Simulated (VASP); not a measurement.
# Electron bands of SnAu, by element

SnAu in the hexagonal space group P6₃/mmc, with a = 4.205 Å and c = 5.372 Å. Computed with r²SCAN in VASP (8 × 8 × 6 k-points). The size of the dots shows how much of each state lies on each element, as shares of the weight projected on atoms.

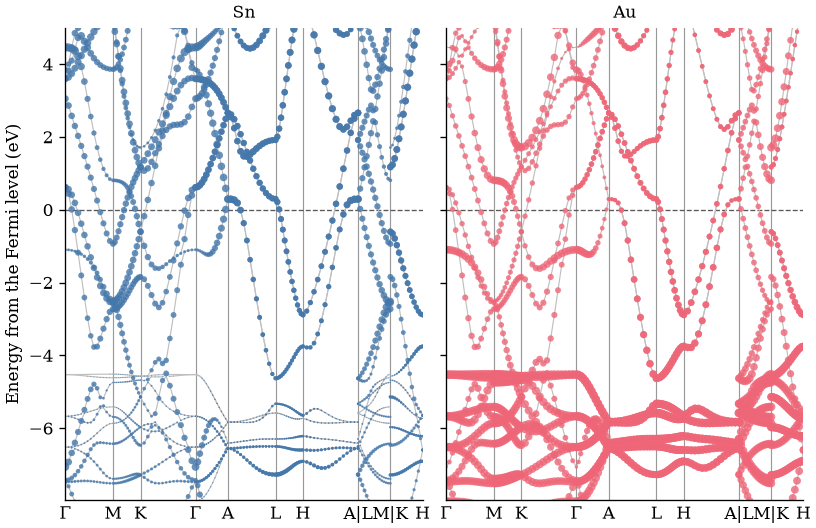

Within 0.3 eV of the Fermi level the states on these lines have 61 % of their weight on Sn and 39 % on Au. The run leaves out spin–orbit coupling, which for Au and Sn splits and shifts bands noticeably.

Cost of the run (VASP, SCF and bands, r2SCAN, SnAu, 4 atoms, k-mesh 8×8×6, cutoff 400 eV): 1.8 min of wall time on 4 MPI ranks of Intel Xeon 6975P-C (Granite Rapids), shared host.
